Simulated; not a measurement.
# RuTe2 (Te2Ru-type): one cell, many starting occupations

Task: map the metastable states of RuTe2 (Te2Ru-type) by varying the start. Cell and atoms stay fixed.

Computed with an electronic-structure code (DFT PBE+U (U_eff = 4 eV on Ru d), plane waves, PAW, unless a step's input says otherwise).

## Step 1: The starting structure

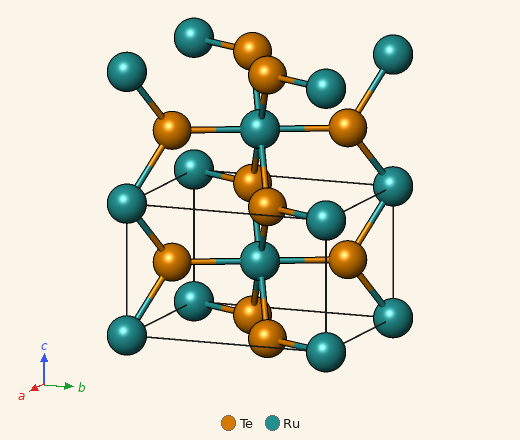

The starting structure, seen slightly off an axis (tellurium orange, ruthenium teal). 1×1×2 cells are drawn. Atoms on the faces are drawn again on the opposite ones.

Structure file:

```
Te Ru
1.0
     5.29150    0.00000    0.00000
     0.00000    6.40430    0.00000
     0.00000    0.00000    4.01180
Te Ru
4 2
Direct
  0.21810 0.36760 0.00000
  0.78190 0.63240 0.00000
  0.71810 0.13240 0.50000
  0.28190 0.86760 0.50000
  0.00000 0.00000 0.00000
  0.50000 0.50000 0.50000
```

Magnetic order typed: opposed in the cell.

The runs: from atoms, symmetry kept, no search; natural orbitals of the symmetric run, filled by rank; random orbitals: single harmonics, first filling; random orbitals: fully mixed, first filling; random orbitals: drawn by pairs, first filling; from atoms, default search.

## Step 2: From atoms, symmetry kept, no search

input.yaml reads:

```yaml
crystal:
  lattice:
    - [5.29150005, 0.0, 0.0]
    - [0.0, 6.40430006, 0.0]
    - [0.0, 0.0, 4.01180004]
  atoms:
    - { symbol: Te, position: [0.2181, 0.3676, 0.0] }
    - { symbol: Te, position: [0.7819, 0.6324, 0.0] }
    - { symbol: Te, position: [0.7181, 0.1324, 0.5] }
    - { symbol: Te, position: [0.2819, 0.8676, 0.5] }
    - { symbol: Ru, position: [0.0, 0.0, 0.0], spin: 4.0 }
    - { symbol: Ru, position: [0.5, 0.5, 0.5], spin: -4.0 }
basis:
  ecutwfc: 420
  ecutrho_ratio: 4
kpoints:
  mp_grid: { grid: [4, 3, 5] }
hamiltonian:
  xc: pbe
  hubbard:
    sites: [{ site: 4, l: d, u_eff: 4.0 }, { site: 5, l: d, u_eff: 4.0 }]
scf:
  occupations: { method: gaussian, width: 0.05 }
  lower_state_search: "off"
  max_iter: 150
output:
  forces: true
  stress: true
  eigenvalues: true
  populations: true
  hubbard: { sites: [{ site: 4, l: d }, { site: 5, l: d }] }
magnetization:
  spin_polarized: true
```

Started as:

```
> dft run input.yaml --threads 4 --pin off --max-ram 6144MiB --backend cpu --events-out ev --progress --plain --runs-dir out
```

Standard output, shortened:

```text
Warning: RAYON_NUM_THREADS=4 ignored (pool sized by the plan → 4); use --threads N
Te: projections on atomic orbitals take those of the free atom [Kr] 4d10 5s2 5p4, of charge +0.00 (hamiltonian.pseudopotentials.projection_atoms); the dataset's partial waves leave at most 7.8e-6 of an orbital's norm unspanned inside its sphere
Ru: projections on atomic orbitals take those of the free atom [Ar 3d10] 4s2 4p6 4d7 5s1, of charge +0.00 (hamiltonian.pseudopotentials.projection_atoms); the dataset's partial waves leave at most 8.1e-6 of an orbital's norm unspanned inside its sphere
[...]
Pseudopotentials: kind: paw
Pseudopotential: Te, paw, valence charge 16, recommended cutoff 420 eV (normal), Te.paw
Pseudopotential: Ru, paw, valence charge 16, recommended cutoff 420 eV (normal), Ru.paw
Functional definition: PBE
[...]
Crystal: 6 atoms, lattice volume = 135.953 Å³
Basis set: ecut = 420 eV, 2665 PW (Γ), exchange–correlation on 72×90×54 points (8 copies of the dense FFT grid, shifted against one another)
Bands: 63, of which v1, the nominal top of the filled ones, is band 48 counted from 1 (47 counted from 0)
Symmetry: 4 space group operations
Space group: P2/m (ITA 10), of the structure as read, at distance tolerance 5.1e-5 Å
Magnetic group: BNS 58.397 (UNI 495), of the structure as read, at distance tolerance 5.1e-5 Å
k-points: 21 of 60
[...]
Starting moments: Σ|m| = 8 μB on 2 of 6 sites
Starting magnetic order: altermagnet, d-wave, planar spin-momentum locking; spin-degenerate planes through Γ normal to [0 1 0], [1 0 0] of the run's lattice
[...]
WARN: the starting moments were not kept: the SCF closed with an absolute magnetisation of 1.0e-5 μB, where they sum to 8 μB in size (2 sites). That is at most 0.1 of that sum. Measured as dr2_m measures the in/out step, that magnetisation stands 1.6e-11 eV from none, at or under the [...]
  atom   3  Te    -0.19931618    -0.10739751     0.00000000
  atom   4  Te     0.19931618     0.10739751    -0.00000000
  atom   5  Ru     0.00000000     0.00000000     0.00000000
  atom   6  Ru     0.00000000     0.00000000    -0.00000000
[...]
--- Stress (GPa, compression-positive) ---
        3.308867      -0.000001       0.000000
       -0.000001       4.004058       0.000000
        0.000000      -0.000000       4.929249
  P = ⅓ Tr σ = 4.0807 GPa (40.807 kbar)
--- Band table (eV; the first three rows and the last of 42) ---
[...]
Occupation matrices written to <dir>
--- Löwdin populations: 6 sites ---
  site symbol       q [e]    m [muB]
     0     Te     15.7340    -0.0000
     1     Te     15.7340    -0.0000
     2     Te     15.7340     0.0000
     3     Te     15.7340     0.0000
     4     Ru     16.3104    -0.0000
     5     Ru     16.3103     0.0000
  spilling = 0.004619 (of n_electrons = 96.000000)
--- Occupation matrices: 2 shells (run DFT+U table (all-electron-ortho-atomic); ε = 5.50e-4) ---
  Ru4 d_4D: site group C2h (2/m)
  Ru4 d_4D up     Tr n = 3.8500  λ = 0.514 0.564 0.908 0.910 0.955  [xz 0.78 Bg(1.00) | xy 0.52 Ag(1.00) | x2-y2 0.72 Ag(1.00) | yz 0.78 Bg(1.00) | z2 0.75 Ag(1.00)]
  Ru4 d_4D dn     Tr n = 3.8500  λ = 0.514 0.564 0.908 0.910 0.955  [xz 0.78 Bg(1.00) | xy 0.52 Ag(1.00) | x2-y2 0.72 Ag(1.00) | yz 0.78 Bg(1.00) | z2 0.75 Ag(1.00)]
  Ru5 d_4D: site group C2h (2/m)
  Ru5 d_4D up     Tr n = 3.8500  λ = 0.514 0.564 0.908 0.910 0.955  [xz 0.78 Bg(1.00) | xy 0.52 Ag(1.00) | x2-y2 0.72 Ag(1.00) | yz 0.78 Bg(1.00) | z2 0.75 Ag(1.00)]
  Ru5 d_4D dn     Tr n = 3.8500  λ = 0.514 0.564 0.908 0.910 0.955  [xz 0.78 Bg(1.00) | xy 0.52 Ag(1.00) | x2-y2 0.72 Ag(1.00) | yz 0.78 Bg(1.00) | z2 0.75 Ag(1.00)]
  Tr n, λ and their labels are of the run-group-symmetrised matrices; stabiliser: 16 of 16 elements of G0×{1,Θ} (closed), max defect 4.7e-6 at τ = 1.2e-4
```

Run time: 14 s. Hardware: 4 threads of Arm Neoverse V2, shared host; peak memory 0.73 GiB.

It ends with a gap on the mesh of 0.72 eV, pressure 4.1 GPa, no moment over 0.05 μB in any sphere, largest force component 0.20 eV/Å, 4 symmetry operations imposed.

The shells' filling, with natural orbitals sorted by occupation:

```csv
shell,channel,electrons,over 0.8,0.2 to 0.8,under 0.2
Ru 4d (atom 5),up,3.85,3,2,0
Ru 4d (atom 5),down,3.85,3,2,0
```

## Step 3: Natural orbitals of the symmetric run, filled by rank

input.yaml, as its differences from that of step 2:

```diff
@@ -20,3 +20,35 @@
   hubbard:
-    sites: [{ site: 4, l: d, u_eff: 4.0 }, { site: 5, l: d, u_eff: 4.0 }]
+    sites:
+      - { site: 4, l: d, u_eff: 4.0, starting_ns: [{ spin: up, occupation_matrix: s4up }, { spin: down, occupation_matrix: s4down }] }
+      - { site: 5, l: d, u_eff: 4.0, starting_ns: [{ spin: up, occupation_matrix: s5up }, { spin: down, occupation_matrix: s5down }] }
+    occupation_matrices:
+      s4up:
+        matrix:
+          - [0.97, 0.0, 0.0, 0.0, 0.0]
+          - [0.0, 0.22973, 0.39403, 0.0, 0.0]
+          - [0.0, 0.39403, 0.76027, 0.0, 0.0]
+          - [0.0, 0.0, 0.0, 0.97, 0.0]
+          - [0.0, 0.0, 0.0, 0.0, 0.97]
+      s4down:
+        matrix:
+          - [0.02, 0.0, 0.0, 0.0, 0.0]
+          - [0.0, 0.02, 0.0, 0.0, 0.0]
+          - [0.0, 0.0, 0.02, 0.0, 0.0]
+          - [0.0, 0.0, 0.0, 0.02, 0.0]
+          - [0.0, 0.0, 0.0, 0.0, 0.02]
+      s5up:
+        matrix:
+          - [0.02, 0.0, 0.0, 0.0, 0.0]
+          - [0.0, 0.02, 0.0, 0.0, 0.0]
+          - [0.0, 0.0, 0.02, 0.0, 0.0]
+          - [0.0, 0.0, 0.0, 0.02, 0.0]
+          - [0.0, 0.0, 0.0, 0.0, 0.02]
+      s5down:
+        matrix:
+          - [0.97, 0.0, 0.0, 0.0, 0.0]
+          - [0.0, 0.22973, -0.39403, 0.0, 0.0]
+          - [0.0, -0.39403, 0.76027, 0.0, 0.0]
+          - [0.0, 0.0, 0.0, 0.97, 0.0]
+          - [0.0, 0.0, 0.0, 0.0, 0.97]
+    ns_hold: { iters: 10 }
 scf:
@@ -31,2 +63,6 @@
   hubbard: { sites: [{ site: 4, l: d }, { site: 5, l: d }] }
+  write_density: true
+  write_potential: true
+  elf: true
+  volumetric_format: npy
 magnetization:
```

The typed matrices put 0.97 on the chosen orbitals and 0.02 on the others, and are held for 10 cycles.

Started as:

```
> dft run input.yaml --threads 4 --pin off --max-ram 6144MiB --backend cpu --events-out ev --progress --plain --runs-dir out
```

Standard output, shortened:

```text
Warning: RAYON_NUM_THREADS=4 ignored (pool sized by the plan → 4); use --threads N
Te: projections on atomic orbitals take those of the free atom [Kr] 4d10 5s2 5p4, of charge +0.00 (hamiltonian.pseudopotentials.projection_atoms); the dataset's partial waves leave at most 7.8e-6 of an orbital's norm unspanned inside its sphere
Ru: projections on atomic orbitals take those of the free atom [Ar 3d10] 4s2 4p6 4d7 5s1, of charge +0.00 (hamiltonian.pseudopotentials.projection_atoms); the dataset's partial waves leave at most 8.1e-6 of an orbital's norm unspanned inside its sphere
[...]
[... 4 set-up lines as earlier in the session ...]
[...]
Crystal: 6 atoms, lattice volume = 135.953 Å³
Basis set: ecut = 420 eV, 2665 PW (Γ), exchange–correlation on 72×90×54 points (8 copies of the dense FFT grid, shifted against one another)
Bands: 63, of which v1, the nominal top of the filled ones, is band 48 counted from 1 (47 counted from 0)
[... 1 set-up line as earlier in the session ...]
[...]
WARN: the starting moments were not kept: the SCF closed with an absolute magnetisation of 2.3e-5 μB, where they sum to 8 μB in size (2 sites). That is at most 0.1 of that sum. Measured as dr2_m measures the in/out step, that magnetisation stands 8.7e-11 eV from none, at or under the [...]
WARN: hamiltonian.hubbard: on 4 of 4 specified blocks the occupation matrix of this SCF's result fails the test of the specified filling. At site 4 ↑ (sites count from 0 in the list of atoms of the cell that this SCF solves) the least filled combination of the orbitals specified full has [...]
--- Occupation matrices: 2 shells (run DFT+U table (all-electron-ortho-atomic); ε = 1.76e-3) ---
  Ru4 d_4D: site group C2h (2/m)
  Ru4 d_4D up     Tr n = 3.8500  λ = 0.514 0.564 0.908 0.910 0.955  [xz 0.78 Bg(1.00) | xy 0.52 Ag(1.00) | 2× yz 0.39 Ag(0.50) | z2 0.75 Ag(1.00)]
  Ru4 d_4D dn     Tr n = 3.8500  λ = 0.514 0.564 0.908 0.910 0.955  [xz 0.78 Bg(1.00) | xy 0.52 Ag(1.00) | 2× yz 0.39 Ag(0.50) | z2 0.75 Ag(1.00)]
  specified occupation → Ru4 d_4D up: matrix, ‖Δ‖_F = 0.6454, Tr Δ = +0.0500, displaced = 0.5187, d_λ = 0.6454; orbital distance = 0.0007
  specified occupation → Ru4 d_4D dn: matrix, ‖Δ‖_F = 1.7302, Tr Δ = -3.7500, displaced = 1.8750, d_λ = 1.7302; orbital distance = 0.0000
  Ru5 d_4D: site group C2h (2/m)
  Ru5 d_4D up     Tr n = 3.8500  λ = 0.514 0.564 0.908 0.910 0.955  [xz 0.78 Bg(1.00) | xy 0.52 Ag(1.00) | 2× yz 0.39 Ag(0.50) | z2 0.75 Ag(1.00)]
  Ru5 d_4D dn     Tr n = 3.8500  λ = 0.514 0.564 0.908 0.910 0.955  [xz 0.78 Bg(1.00) | xy 0.52 Ag(1.00) | 2× yz 0.39 Ag(0.50) | z2 0.75 Ag(1.00)]
  specified occupation → Ru5 d_4D up: matrix, ‖Δ‖_F = 1.7302, Tr Δ = -3.7500, displaced = 1.8750, d_λ = 1.7302; orbital distance = 0.0000
  specified occupation → Ru5 d_4D dn: matrix, ‖Δ‖_F = 0.6454, Tr Δ = +0.0500, displaced = 0.5187, d_λ = 0.6454; orbital distance = 0.0007
  Tr n, λ and their labels are of the run-group-symmetrised matrices; stabiliser: 16 of 16 elements of G0×{1,Θ} (closed), max defect 1.0e-5 at τ = 3.7e-4
```

Wall time 16 s (4 threads of Arm Neoverse V2, shared host); peak memory 0.73 GiB.

Result: a gap on the mesh of 0.72 eV, pressure 4.1 GPa, no moment over 0.05 μB in any sphere, largest force component 0.20 eV/Å, 4 symmetry operations imposed. The program reports that the typed filling wasn't kept.

How the shells are filled (orbitals counted by the eigenvalues of the occupation matrices):

```csv
shell,channel,electrons,over 0.8,0.2 to 0.8,under 0.2
Ru 4d (atom 5),up,3.85,3,2,0
Ru 4d (atom 5),down,3.85,3,2,0
```

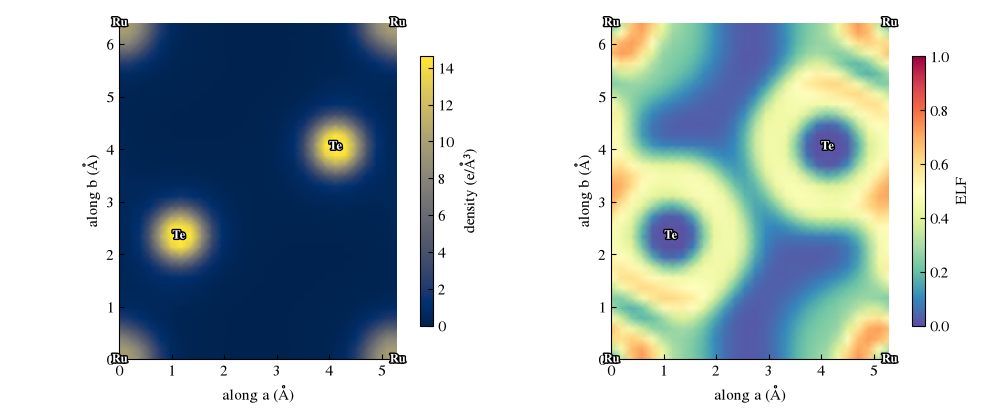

Density (left) and ELF (right) in a lattice plane of the grid's cell (edges 5.29 and 6.40 Å, at 0.000 of the third edge), which holds Te and Ru. Only atoms in the plane are labelled; the density scale stops at 14.62 e/Å³. Both are smooth fields of the valence electrons: close to the nuclei they are not physical.

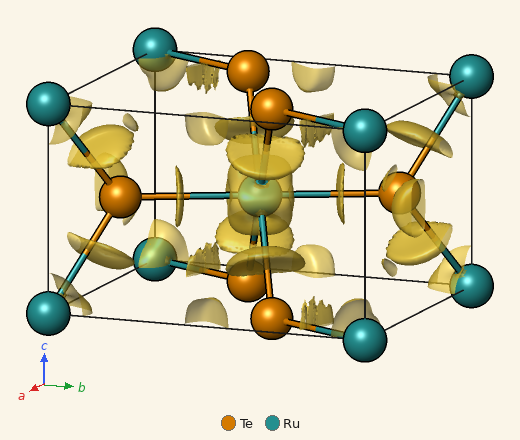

Surface of ELF = 0.60, drawn in one cell.

Maxima of ELF outside the ion cores: 0.71 on the Te–Te line, 1.4 Å from Te; 0.66 beside Te, off the lines to its neighbours, 1.2 Å from Te; 0.66 on the Te–Ru line, 1.2 Å from Te.

## Step 4: Random orbitals: single harmonics, first filling

input.yaml, as its differences from that of step 3:

```diff
@@ -27,5 +27,5 @@
           - [0.97, 0.0, 0.0, 0.0, 0.0]
-          - [0.0, 0.22973, 0.39403, 0.0, 0.0]
-          - [0.0, 0.39403, 0.76027, 0.0, 0.0]
-          - [0.0, 0.0, 0.0, 0.97, 0.0]
+          - [0.0, 0.97, 0.0, 0.0, 0.0]
+          - [0.0, 0.0, 0.97, 0.0, 0.0]
+          - [0.0, 0.0, 0.0, 0.02, 0.0]
           - [0.0, 0.0, 0.0, 0.0, 0.97]
@@ -48,7 +48,7 @@
           - [0.97, 0.0, 0.0, 0.0, 0.0]
-          - [0.0, 0.22973, -0.39403, 0.0, 0.0]
-          - [0.0, -0.39403, 0.76027, 0.0, 0.0]
+          - [0.0, 0.02, 0.0, 0.0, 0.0]
+          - [0.0, 0.0, 0.97, 0.0, 0.0]
           - [0.0, 0.0, 0.0, 0.97, 0.0]
           - [0.0, 0.0, 0.0, 0.0, 0.97]
-    ns_hold: { iters: 10 }
+    ns_hold: until_converged
 scf:
```

The typed matrices put 0.97 on the chosen orbitals and 0.02 on the others, and are held until the SCF converges, then released.

Started as:

```
> dft run input.yaml --threads 4 --pin off --max-ram 6144MiB --backend cpu --events-out ev --progress --plain --runs-dir out
```

Standard output, shortened:

```text
Warning: crystal.symmetry: narrowed to the stabiliser of the occupation matrices — unitary ops 4 → 4, anti-unitary 4 → 0; lowered by the specified shells (site 4, l: d), (site 5, l: d); largest admitted image defect 8.9e-16, smallest excluded 9.5e-1 — at a splitting's scale: the group the [...]
Warning: RAYON_NUM_THREADS=4 ignored (pool sized by the plan → 4); use --threads N
Te: projections on atomic orbitals take those of the free atom [Kr] 4d10 5s2 5p4, of charge +0.00 (hamiltonian.pseudopotentials.projection_atoms); the dataset's partial waves leave at most 7.8e-6 of an orbital's norm unspanned inside its sphere
Ru: projections on atomic orbitals take those of the free atom [Ar 3d10] 4s2 4p6 4d7 5s1, of charge +0.00 (hamiltonian.pseudopotentials.projection_atoms); the dataset's partial waves leave at most 8.1e-6 of an orbital's norm unspanned inside its sphere
[...]
[... 4 set-up lines as earlier in the session ...]
[...]
Crystal: 6 atoms, lattice volume = 135.953 Å³
Basis set: ecut = 420 eV, 2665 PW (Γ), exchange–correlation on 72×90×54 points (8 copies of the dense FFT grid, shifted against one another)
[...]
WARN: the starting moments were not kept: the SCF closed with an absolute magnetisation of 2.4e-5 μB, where they sum to 8 μB in size (2 sites). That is at most 0.1 of that sum. Measured as dr2_m measures the in/out step, that magnetisation stands 9.9e-11 eV from none, at or under the [...]
WARN: hamiltonian.hubbard: on 4 of 4 specified blocks the occupation matrix of this SCF's result fails the test of the specified filling. At site 4 ↑ (sites count from 0 in the list of atoms of the cell that this SCF solves) the least filled combination of the orbitals specified full has [...]
     3     Te     15.7340    -0.0000
     4     Ru     16.3103    -0.0000
     5     Ru     16.3104     0.0000
  spilling = 0.004619 (of n_electrons = 96.000000)
--- Occupation matrices: 2 shells (run DFT+U table (all-electron-ortho-atomic); ε = 2.01e-3) ---
  Ru4 d_4D: site group C2h (2/m)
  Ru4 d_4D up     Tr n = 3.8500  λ = 0.514 0.564 0.908 0.910 0.955  [xz 0.78 Bg(1.00) | xy 0.52 Ag(1.00) | 2× yz 0.39 Ag(0.50) | z2 0.75 Ag(1.00)]
  Ru4 d_4D dn     Tr n = 3.8500  λ = 0.514 0.564 0.908 0.910 0.955  [xz 0.78 Bg(1.00) | xy 0.52 Ag(1.00) | 2× yz 0.39 Ag(0.50) | z2 0.75 Ag(1.00)]
  specified occupation → Ru4 d_4D up: matrix, ‖Δ‖_F = 1.0071, Tr Δ = +0.0500, displaced = 0.8524, d_λ = 0.6454; orbital distance = 1.4142
  specified occupation → Ru4 d_4D dn: matrix, ‖Δ‖_F = 1.7302, Tr Δ = -3.7500, displaced = 1.8750, d_λ = 1.7302; orbital distance = 0.0000
  Ru5 d_4D: site group C2h (2/m)
  Ru5 d_4D up     Tr n = 3.8500  λ = 0.514 0.564 0.908 0.910 0.955  [xz 0.78 Bg(1.00) | xy 0.52 Ag(1.00) | 2× yz 0.39 Ag(0.50) | z2 0.75 Ag(1.00)]
  Ru5 d_4D dn     Tr n = 3.8500  λ = 0.514 0.564 0.908 0.910 0.955  [xz 0.78 Bg(1.00) | xy 0.52 Ag(1.00) | 2× yz 0.39 Ag(0.50) | z2 0.75 Ag(1.00)]
  specified occupation → Ru5 d_4D up: matrix, ‖Δ‖_F = 1.7302, Tr Δ = -3.7500, displaced = 1.8750, d_λ = 1.7302; orbital distance = 0.0000
  specified occupation → Ru5 d_4D dn: matrix, ‖Δ‖_F = 0.7635, Tr Δ = +0.0500, displaced = 0.6416, d_λ = 0.6454; orbital distance = 0.6651
  Tr n, λ and their labels are of the run-group-symmetrised matrices; stabiliser: 16 of 16 elements of G0×{1,Θ} (closed), max defect 1.3e-5 at τ = 4.3e-4
```

Run time: 26 s. Hardware: 4 threads of Arm Neoverse V2, shared host; peak memory 0.73 GiB.

Result: a gap on the mesh of 0.72 eV, pressure 4.1 GPa, no moment over 0.05 μB in any sphere, largest force component 0.20 eV/Å, 4 symmetry operations imposed. The program reports that the typed filling wasn't kept.

The shells' filling, with natural orbitals sorted by occupation:

```csv
shell,channel,electrons,over 0.8,0.2 to 0.8,under 0.2
Ru 4d (atom 5),up,3.85,3,2,0
Ru 4d (atom 5),down,3.85,3,2,0
```

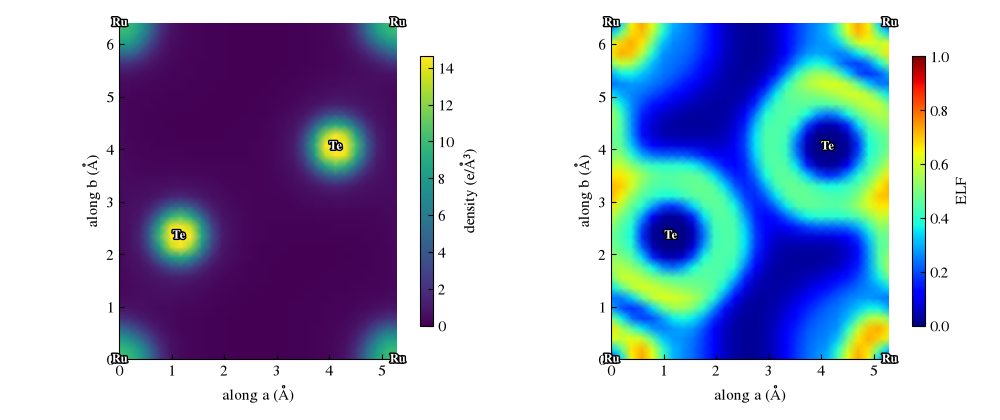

Density (left) and ELF (right) in a lattice plane of the grid's cell (edges 5.29 and 6.40 Å, at 0.000 of the third edge), which holds Te and Ru. Only atoms in the plane are labelled; the density scale stops at 14.62 e/Å³. Both are smooth fields of the valence electrons: close to the nuclei they are not physical.

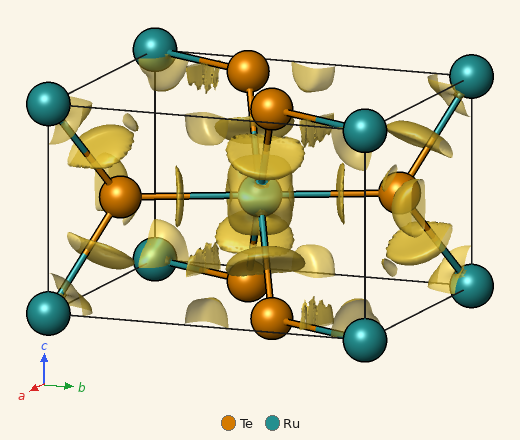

Surface of ELF = 0.60, drawn in one cell.

Outside the cores ELF peaks at 0.71 on the Te–Te line, 1.4 Å from Te; 0.66 beside Te, off the lines to its neighbours, 1.2 Å from Te; 0.66 on the Te–Ru line, 1.2 Å from Te.

(Part 1 of 2 ends here.)
